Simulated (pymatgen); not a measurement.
# NaF: X-ray powder diffraction

Villiaumite (NaF), cubic, space group Fm3̄m (No. 225), a = 4.640 Å. This is a computed pattern, not a measured one: kinematic X-ray intensities for Cu Kα radiation (1.5418 Å) from 0° to 90°, with B factors of 0.7 to 0.8 Å² and neutral spherical atoms. Lines under 0.5 % of the strongest are left out.

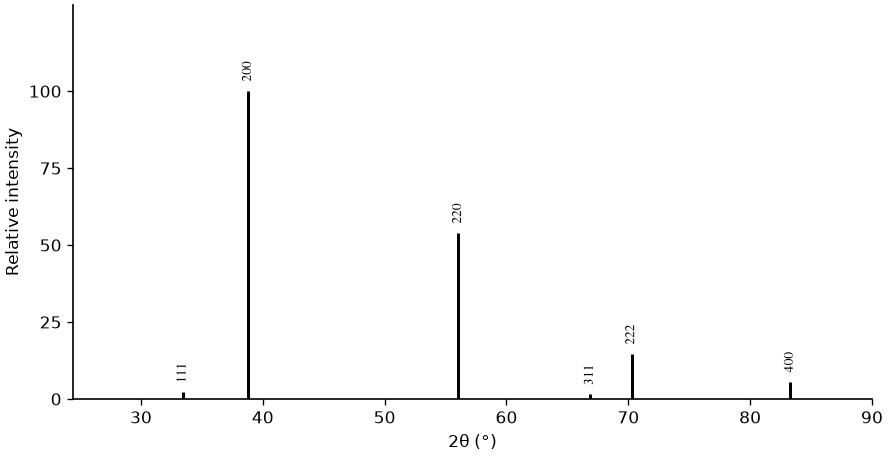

The strongest line is (200) at 2θ = 38.82°, which by Bragg's law belongs to a spacing of 2.320 Å. The next strongest, (220) at 56.06°, reaches 54 % of it. In a cubic cell a = d√(h² + k² + l²); (222) at 70.28° has d = 1.3395 Å and so gives a = 1.3395 × √12 = 4.640 Å. Towards low angles the pattern ends with (111) at 33.45°, from planes 2.679 Å apart.

| 2θ (°) | d (Å) | hkl | planes | relative intensity |
| --- | --- | --- | --- | --- |
| 33.45 | 2.679 | 111 | 8 | 2 |
| 38.82 | 2.320 | 200 | 6 | 100 |
| 56.06 | 1.641 | 220 | 12 | 54 |
| 66.88 | 1.399 | 311 | 24 | 2 |
| 70.28 | 1.339 | 222 | 8 | 15 |
| 83.30 | 1.160 | 400 | 6 | 6 |

Run time: 2.6 s on 1 thread of Arm Neoverse N1, shared host (pymatgen, X-ray powder pattern, NaF).
